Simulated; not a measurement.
# SiC: thermal expansion from first principles

Moissanite 3C (SiC) in the cubic space group F4̄3m; a = 4.380 Å. Computed with PBE phonons from the program in the quasi-harmonic approximation.

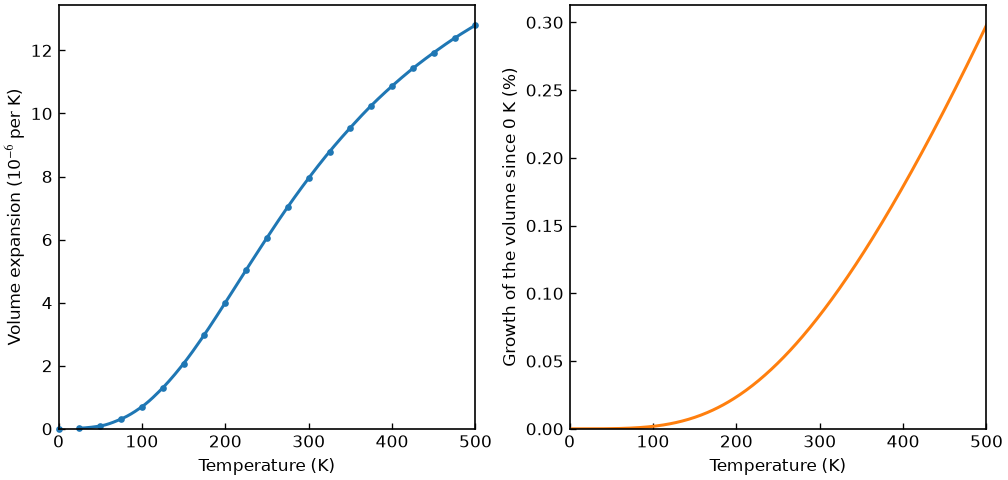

At 300 K the volume grows by 8.0 × 10⁻⁶ per kelvin, which is 2.6 × 10⁻⁶ for a length. From 0 to 500 K the volume grows by 0.30 % in all. These are quasi-harmonic values: phonons at several volumes, no other anharmonic effects.

Cost of the run (DFPT phonons, PBE, SiC, 2 atoms, k-mesh 12×12×12, cutoff 420 eV, q-mesh 4×4×4): 92 s of wall time on 2 threads of Arm Neoverse V2, shared host.
